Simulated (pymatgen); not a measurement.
# Cr₃GeN: X-ray and neutron lines compared

Cr₃GeN in the tetragonal space group P4̄2₁m, a = 5.375 Å and c = 4.012 Å. Both patterns were computed from this one structure by kinematic theory, for Cu Kα radiation (1.5418 Å) and neutrons of 1.494 Å (nuclear scattering alone). The axis d doesn’t depend on the wavelength, so lines of the same planes stand at the same place.

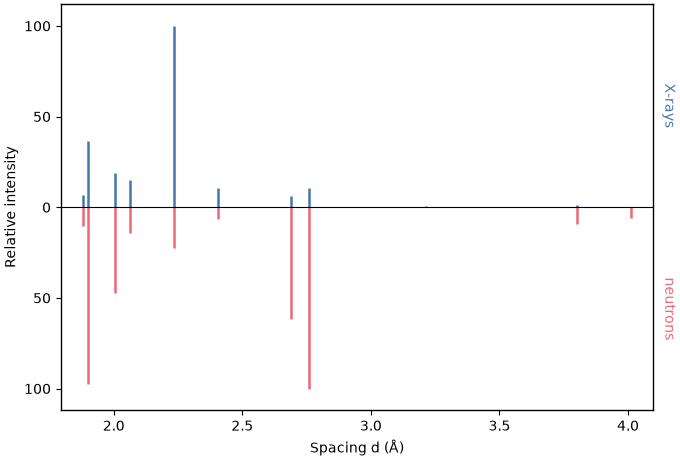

In the range that both cover, (201) (d = 2.233 Å) is the strongest line with X-rays and (111) (d = 2.759 Å) with neutrons. (111) goes from 10 % with X-rays to 100 % with neutrons. (201) goes from 100 % with X-rays to 22 % with neutrons. X-rays scatter from electrons, so Ge with 32 of them outweighs N with 7, and the atoms' scattering falls off towards small d. Neutrons scatter from nuclei, without such a fall-off, and with scattering lengths that have nothing to do with the number of electrons: 8.2 fm for Ge, 3.6 fm for Cr and 9.4 fm for N. Both patterns are scaled to their strongest line in the range shown; lines under about 2 % are missing.

What the underlying runs cost (pymatgen, Cr3GeN), all on 1 thread of Arm Neoverse V2, shared host:

| run | wall time |
| --- | --- |
| X-ray powder pattern | 1.4 s |
| neutron powder pattern | 1.4 s |
